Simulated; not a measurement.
**BPHO (doublet): PBE, BLYP, r2SCAN, B97M-V, PBE0, B3LYP, wB97M-V, B2PLYP over vertical spin and charge gaps, def2-QZVPP**

How well do these functionals follow the top wave-function level for BPHO (doublet) over vertical spin and charge gaps?

Method: def2-QZVPP, all electrons in the functionals, frozen cores in the correlation of double hybrids and RPA; program: unnamed code, Gaussian basis.

The runs, in order: PBE, BLYP, r2SCAN, B97M-V, PBE0, B3LYP, wB97M-V, B2PLYP, at charge 0, doublet; charge 0, quartet; charge 1, singlet; charge 1, triplet.

2 further runs of the same task are left out: 2 set aside as unsound or not needed.

## 1. The system

The geometry is a PBE0/def2-TZVP stationary point (not a proven minimum).

4 atoms, charge 0, spin multiplicity 2.

Atoms are counted from 1 here; the program's logs count them from 0.

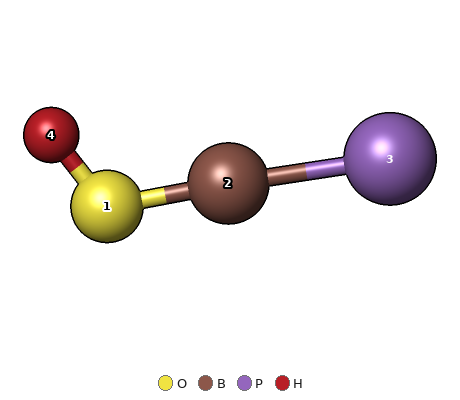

The geometry (oxygen yellow, boron brown, phosphorus purple, hydrogen red); atoms are numbered from 1 in the order of the file.

No dispersion term is added; B97M-V, wB97M-V hold VV10 nonlocal correlation. B3LYP takes the VWN-RPA correlation.

The geometry shown and the zero of energy belong to the point charge 0, doublet. The yardstick, UCCSD(T), and other wave-function levels (R restricted, U unrestricted, valence and pair active spaces) come from earlier runs.

## 2. PBE, charge 0, doublet

in.yaml

```yaml
crystal:
  periodic: [false, false, false]
  atoms:
    - {symbol: O, position_ang: [0.000010, -0.253523, 0.967945]}
    - {symbol: B, position_ang: [-0.000021, -0.179739, -0.342663]}
    - {symbol: P, position_ang: [0.000006, -0.144524, -2.078829]}
    - {symbol: H, position_ang: [0.000006, 0.577785, 1.453547]}
basis:
  gaussian: {orbitals: "def2-QZVPP.json"}
magnetization: {spin_polarized: true, initial_magnetization: 1}
hamiltonian: {xc: {name: PBE}}
output: {orbitals: {seedname: orbitals}}
```

On the command line:

```sh
dft run in.yaml --threads 1 --pin off --events-out ev --progress --plain --max-ram 2393MiB
```

What it wrote (excerpt; [...] marks lines left out):

```text
Functional definition: PBE
  name "PBE"
  cite "Perdew, Burke & Ernzerhof, Phys. Rev. Lett. 77, 3865 (1996) doi:10.1103/PhysRevLett.77.3865"
  parent pbe
[...]
779 factors; their error is unknown
[...]
mean field -12022.02311660 eV, -441.8012007152 hartree, gradient 7.4e-6 eV, S^2 0.754432; 4 other end points of the search recorded, 0 dependent functions left out
reference -12022.02315351 eV, -441.8012020716 hartree; 15, 14 occupied and 199, 200 virtual orbitals, 779 factors
Total energy: -12022.02315351 eV, -441.8012020716 hartree
```

It took 14 s on 1 thread of Intel Xeon Platinum 8259CL at 2.50GHz, shared host; peak memory 0.41 GiB.

From the report: ⟨S²⟩ of the determinant 0.754 (pure doublet: 0.75).

## 3. PBE, charge 0, quartet

Edit in.yaml of step 2 so:

```diff
@@ -9,3 +9,3 @@
   gaussian: {orbitals: "def2-QZVPP.json"}
-magnetization: {spin_polarized: true, initial_magnetization: 1}
+magnetization: {spin_polarized: true, initial_magnetization: 3}
 hamiltonian: {xc: {name: PBE}}
```

Launched as before.

What it wrote (excerpt; [...] marks lines left out):

```text
Functional definition: PBE
  name "PBE"
  cite "Perdew, Burke & Ernzerhof, Phys. Rev. Lett. 77, 3865 (1996) doi:10.1103/PhysRevLett.77.3865"
  parent pbe
[...]
779 factors; their error is unknown
[...]
mean field -12018.50958752 eV, -441.6720809029 hartree, gradient 3.7e-5 eV, S^2 3.759931; 6 other end points of the search recorded, 0 dependent functions left out
reference -12018.50963230 eV, -441.6720825487 hartree; 16, 13 occupied and 198, 201 virtual orbitals, 779 factors
Total energy: -12018.50963230 eV, -441.6720825487 hartree
```

Wall time 11 s (1 thread of Intel Xeon Platinum 8259CL at 2.50GHz, shared host); peak memory 0.42 GiB.

From the report: ⟨S²⟩ of the determinant 3.760 (pure quartet: 3.75).

From charge 0, doublet: +81.0 kcal/mol.

## 4. PBE, charge 1, singlet

Edit in.yaml of step 3 so:

```diff
@@ -9,3 +9,4 @@
   gaussian: {orbitals: "def2-QZVPP.json"}
-magnetization: {spin_polarized: true, initial_magnetization: 3}
+total_charge: 1
+magnetization: {spin_polarized: true, initial_magnetization: 0}
 hamiltonian: {xc: {name: PBE}}
```

Same command.

What it wrote (excerpt; [...] marks lines left out):

```text
Functional definition: PBE
  name "PBE"
  cite "Perdew, Burke & Ernzerhof, Phys. Rev. Lett. 77, 3865 (1996) doi:10.1103/PhysRevLett.77.3865"
  parent pbe
[...]
779 factors; their error is unknown
[...]
mean field -12013.15275700 eV, -441.4752210124 hartree, gradient 8.9e-6 eV, S^2 0.993804; 7 other end points of the search recorded, 0 dependent functions left out
reference -12013.15279331 eV, -441.4752223468 hartree; 14, 14 occupied and 200, 200 virtual orbitals, 779 factors
Total energy: -12013.15279331 eV, -441.4752223468 hartree
```

It took 27 s on 1 thread of Intel Xeon Platinum 8259CL at 2.50GHz, shared host; peak memory 0.53 GiB.

From the report: ⟨S²⟩ of the determinant 0.994 (pure singlet: 0.00). The determinant is far from a pure spin state, so its energy mixes those of several spin states (harmless only where they are near-degenerate, as at dissociation).

From charge 0, doublet: +204.6 kcal/mol.

## 5. PBE, charge 1, triplet

Edit in.yaml of step 4 so:

```diff
@@ -10,3 +10,3 @@
 total_charge: 1
-magnetization: {spin_polarized: true, initial_magnetization: 0}
+magnetization: {spin_polarized: true, initial_magnetization: 2}
 hamiltonian: {xc: {name: PBE}}
```

Launched as before.

What it wrote (excerpt; [...] marks lines left out):

```text
Functional definition: PBE
  name "PBE"
  cite "Perdew, Burke & Ernzerhof, Phys. Rev. Lett. 77, 3865 (1996) doi:10.1103/PhysRevLett.77.3865"
  parent pbe
[...]
779 factors; their error is unknown
[...]
mean field -12013.42062296 eV, -441.4850649048 hartree, gradient 1.8e-5 eV, S^2 2.005999; 0 other end points of the search recorded, 0 dependent functions left out
reference -12013.42066058 eV, -441.4850662874 hartree; 15, 13 occupied and 199, 201 virtual orbitals, 779 factors
Total energy: -12013.42066058 eV, -441.4850662874 hartree
```

Wall time 5.5 s (1 thread of Intel Xeon Platinum 8259CL at 2.50GHz, shared host); peak memory 0.25 GiB.

From the report: ⟨S²⟩ of the determinant 2.006 (pure triplet: 2.00).

From charge 0, doublet: +198.4 kcal/mol.

## 6. BLYP, charge 0, doublet

Edit in.yaml of step 5 so:

```diff
@@ -9,5 +9,3 @@
   gaussian: {orbitals: "def2-QZVPP.json"}
-total_charge: 1
-magnetization: {spin_polarized: true, initial_magnetization: 2}
-hamiltonian: {xc: {name: PBE}}
-output: {orbitals: {seedname: orbitals}}
+magnetization: {spin_polarized: true, initial_magnetization: 1}
+hamiltonian: {xc: {name: BLYP}}
```

Launched as before.

What it wrote (excerpt; [...] marks lines left out):

```text
Functional definition: BLYP
  name "BLYP"
  cite "Becke, Phys. Rev. A 38, 3098 (1988) doi:10.1103/PhysRevA.38.3098"
  cite "Lee, Yang & Parr, Phys. Rev. B 37, 785 (1988) doi:10.1103/PhysRevB.37.785"
[...]
779 factors; their error is unknown
[...]
mean field -12029.15270286 eV, -442.0632081774 hartree, gradient 1.8e-6 eV, S^2 0.753308; 4 other end points of the search recorded, 0 dependent functions left out
reference -12029.15297848 eV, -442.0632183065 hartree; 15, 14 occupied and 199, 200 virtual orbitals, 779 factors
Total energy: -12029.15297848 eV, -442.0632183065 hartree
```

Run time: 18 s. Hardware: 1 thread of Intel Xeon Platinum 8259CL at 2.50GHz, shared host; peak memory 0.47 GiB.

From the report: ⟨S²⟩ of the determinant 0.753 (pure doublet: 0.75).

## 7. BLYP, charge 0, quartet

Edit in.yaml of step 6 so:

```diff
@@ -9,3 +9,3 @@
   gaussian: {orbitals: "def2-QZVPP.json"}
-magnetization: {spin_polarized: true, initial_magnetization: 1}
+magnetization: {spin_polarized: true, initial_magnetization: 3}
 hamiltonian: {xc: {name: BLYP}}
```

The command is unchanged.

What it wrote (excerpt; [...] marks lines left out):

```text
Functional definition: BLYP
  name "BLYP"
  cite "Becke, Phys. Rev. A 38, 3098 (1988) doi:10.1103/PhysRevA.38.3098"
  cite "Lee, Yang & Parr, Phys. Rev. B 37, 785 (1988) doi:10.1103/PhysRevB.37.785"
[...]
779 factors; their error is unknown
[...]
mean field -12025.53906565 eV, -441.9304094594 hartree, gradient 2.2e-5 eV, S^2 3.757249; 6 other end points of the search recorded, 0 dependent functions left out
reference -12025.53936694 eV, -441.9304205316 hartree; 16, 13 occupied and 198, 201 virtual orbitals, 779 factors
Total energy: -12025.53936694 eV, -441.9304205316 hartree
```

Run time: 12 s. Hardware: 1 thread of Intel Xeon Platinum 8259CL at 2.50GHz, shared host; peak memory 0.42 GiB.

From the report: ⟨S²⟩ of the determinant 3.757 (pure quartet: 3.75).

From charge 0, doublet: +83.3 kcal/mol.

## 8. BLYP, charge 1, singlet

Edit in.yaml of step 7 so:

```diff
@@ -9,3 +9,4 @@
   gaussian: {orbitals: "def2-QZVPP.json"}
-magnetization: {spin_polarized: true, initial_magnetization: 3}
+total_charge: 1
+magnetization: {spin_polarized: true, initial_magnetization: 0}
 hamiltonian: {xc: {name: BLYP}}
```

The command is unchanged.

What it wrote (excerpt; [...] marks lines left out):

```text
Functional definition: BLYP
  name "BLYP"
  cite "Becke, Phys. Rev. A 38, 3098 (1988) doi:10.1103/PhysRevA.38.3098"
  cite "Lee, Yang & Parr, Phys. Rev. B 37, 785 (1988) doi:10.1103/PhysRevB.37.785"
[...]
779 factors; their error is unknown
[...]
mean field -12020.45680423 eV, -441.7436397972 hartree, gradient 9.0e-6 eV, S^2 0.989193; 7 other end points of the search recorded, 0 dependent functions left out
reference -12020.45708037 eV, -441.7436499452 hartree; 14, 14 occupied and 200, 200 virtual orbitals, 779 factors
Total energy: -12020.45708037 eV, -441.7436499452 hartree
```

Wall time 23 s (1 thread of Intel Xeon Platinum 8259CL at 2.50GHz, shared host); peak memory 0.53 GiB.

From the report: ⟨S²⟩ of the determinant 0.989 (pure singlet: 0.00). The determinant is far from a pure spin state, so its energy mixes those of several spin states (harmless only where they are near-degenerate, as at dissociation).

From charge 0, doublet: +200.5 kcal/mol.

## 9. BLYP, charge 1, triplet

Edit in.yaml of step 8 so:

```diff
@@ -10,3 +10,3 @@
 total_charge: 1
-magnetization: {spin_polarized: true, initial_magnetization: 0}
+magnetization: {spin_polarized: true, initial_magnetization: 2}
 hamiltonian: {xc: {name: BLYP}}
```

Same command.

What it wrote (excerpt; [...] marks lines left out):

```text
Functional definition: BLYP
  name "BLYP"
  cite "Becke, Phys. Rev. A 38, 3098 (1988) doi:10.1103/PhysRevA.38.3098"
  cite "Lee, Yang & Parr, Phys. Rev. B 37, 785 (1988) doi:10.1103/PhysRevB.37.785"
[...]
779 factors; their error is unknown
[...]
mean field -12020.66183900 eV, -441.7511746862 hartree, gradient 1.9e-5 eV, S^2 2.004307; 0 other end points of the search recorded, 0 dependent functions left out
reference -12020.66211677 eV, -441.7511848938 hartree; 15, 13 occupied and 199, 201 virtual orbitals, 779 factors
Total energy: -12020.66211677 eV, -441.7511848938 hartree
```

Run time: 6 s. Hardware: 1 thread of Intel Xeon Platinum 8259CL at 2.50GHz, shared host; peak memory 0.25 GiB.

From the report: ⟨S²⟩ of the determinant 2.004 (pure triplet: 2.00).

From charge 0, doublet: +195.8 kcal/mol.

## 10. r2SCAN, charge 0, doublet

Edit in.yaml of step 9 so:

```diff
@@ -9,4 +9,3 @@
   gaussian: {orbitals: "def2-QZVPP.json"}
-total_charge: 1
-magnetization: {spin_polarized: true, initial_magnetization: 2}
-hamiltonian: {xc: {name: BLYP}}
+magnetization: {spin_polarized: true, initial_magnetization: 1}
+hamiltonian: {xc: {name: r2SCAN}}
```

The command is unchanged.

What it wrote (excerpt; [...] marks lines left out):

```text
Functional definition: r2SCAN
  name "r2SCAN"
  cite "Furness, Kaplan, Ning, Perdew & Sun, J. Phys. Chem. Lett. 11, 8208 (2020) doi:10.1021/acs.jpclett.0c02405"
  cite "Furness, Kaplan, Ning, Perdew & Sun, J. Phys. Chem. Lett. 11, 9248 (2020) doi:10.1021/acs.jpclett.0c03077"
  parent r2scan
[...]
779 factors; their error is unknown
[...]
mean field -12027.32952320 eV, -441.9962075610 hartree, gradient 1.1e-5 eV, S^2 0.758699; 3 other end points of the search recorded, 0 dependent functions left out
reference -12027.32953773 eV, -441.9962080947 hartree; 15, 14 occupied and 199, 200 virtual orbitals, 779 factors
Total energy: -12027.32953773 eV, -441.9962080947 hartree
```

Run time: 24 s. Hardware: 1 thread of Intel Xeon Platinum 8259CL at 2.50GHz, shared host; peak memory 0.49 GiB.

From the report: ⟨S²⟩ of the determinant 0.759 (pure doublet: 0.75).

## 11. r2SCAN, charge 0, quartet

Edit in.yaml of step 10 so:

```diff
@@ -9,3 +9,3 @@
   gaussian: {orbitals: "def2-QZVPP.json"}
-magnetization: {spin_polarized: true, initial_magnetization: 1}
+magnetization: {spin_polarized: true, initial_magnetization: 3}
 hamiltonian: {xc: {name: r2SCAN}}
```

Launched as before.

What it wrote (excerpt; [...] marks lines left out):

```text
Functional definition: r2SCAN
  name "r2SCAN"
  cite "Furness, Kaplan, Ning, Perdew & Sun, J. Phys. Chem. Lett. 11, 8208 (2020) doi:10.1021/acs.jpclett.0c02405"
  cite "Furness, Kaplan, Ning, Perdew & Sun, J. Phys. Chem. Lett. 11, 9248 (2020) doi:10.1021/acs.jpclett.0c03077"
  parent r2scan
[...]
779 factors; their error is unknown
[...]
mean field -12023.84322771 eV, -441.8680885646 hartree, gradient 3.1e-5 eV, S^2 3.771000; 4 other end points of the search recorded, 0 dependent functions left out
reference -12023.84324569 eV, -441.8680892256 hartree; 16, 13 occupied and 198, 201 virtual orbitals, 779 factors
Total energy: -12023.84324569 eV, -441.8680892256 hartree
```

Wall time 16 s (1 thread of Intel Xeon Platinum 8259CL at 2.50GHz, shared host); peak memory 0.45 GiB.

From the report: ⟨S²⟩ of the determinant 3.771 (pure quartet: 3.75).

From charge 0, doublet: +80.4 kcal/mol.

## 12. r2SCAN, charge 1, singlet

Edit in.yaml of step 11 so:

```diff
@@ -9,3 +9,4 @@
   gaussian: {orbitals: "def2-QZVPP.json"}
-magnetization: {spin_polarized: true, initial_magnetization: 3}
+total_charge: 1
+magnetization: {spin_polarized: true, initial_magnetization: 0}
 hamiltonian: {xc: {name: r2SCAN}}
```

The command is unchanged.

What it wrote (excerpt; [...] marks lines left out):

```text
Functional definition: r2SCAN
  name "r2SCAN"
  cite "Furness, Kaplan, Ning, Perdew & Sun, J. Phys. Chem. Lett. 11, 8208 (2020) doi:10.1021/acs.jpclett.0c02405"
  cite "Furness, Kaplan, Ning, Perdew & Sun, J. Phys. Chem. Lett. 11, 9248 (2020) doi:10.1021/acs.jpclett.0c03077"
  parent r2scan
[...]
779 factors; their error is unknown
[...]
mean field -12018.51623387 eV, -441.6723251519 hartree, gradient 6.0e-6 eV, S^2 1.009630; 5 other end points of the search recorded, 0 dependent functions left out
reference -12018.51624667 eV, -441.6723256221 hartree; 14, 14 occupied and 200, 200 virtual orbitals, 779 factors
Total energy: -12018.51624667 eV, -441.6723256221 hartree
```

Run time: 52 s. Hardware: 1 thread of Intel Xeon Platinum 8259CL at 2.50GHz, shared host; peak memory 0.51 GiB.

From the report: ⟨S²⟩ of the determinant 1.010 (pure singlet: 0.00). The determinant is far from a pure spin state, so its energy mixes those of several spin states (harmless only where they are near-degenerate, as at dissociation).

From charge 0, doublet: +203.2 kcal/mol.

## 13. r2SCAN, charge 1, triplet

Edit in.yaml of step 12 so:

```diff
@@ -10,3 +10,3 @@
 total_charge: 1
-magnetization: {spin_polarized: true, initial_magnetization: 0}
+magnetization: {spin_polarized: true, initial_magnetization: 2}
 hamiltonian: {xc: {name: r2SCAN}}
```

Same command.

What it wrote (excerpt; [...] marks lines left out):

```text
Functional definition: r2SCAN
  name "r2SCAN"
  cite "Furness, Kaplan, Ning, Perdew & Sun, J. Phys. Chem. Lett. 11, 8208 (2020) doi:10.1021/acs.jpclett.0c02405"
  cite "Furness, Kaplan, Ning, Perdew & Sun, J. Phys. Chem. Lett. 11, 9248 (2020) doi:10.1021/acs.jpclett.0c03077"
  parent r2scan
[...]
779 factors; their error is unknown
[...]
mean field -12018.72826780 eV, -441.6801172550 hartree, gradient 7.5e-5 eV, S^2 2.012204; 0 other end points of the search recorded, 0 dependent functions left out
reference -12018.72828075 eV, -441.6801177310 hartree; 15, 13 occupied and 199, 201 virtual orbitals, 779 factors
Total energy: -12018.72828075 eV, -441.6801177310 hartree
```

It took 9 s on 1 thread of Intel Xeon Platinum 8259CL at 2.50GHz, shared host; peak memory 0.29 GiB.

From the report: ⟨S²⟩ of the determinant 2.012 (pure triplet: 2.00).

From charge 0, doublet: +198.3 kcal/mol.

(Part 1 of 3 ends here.)
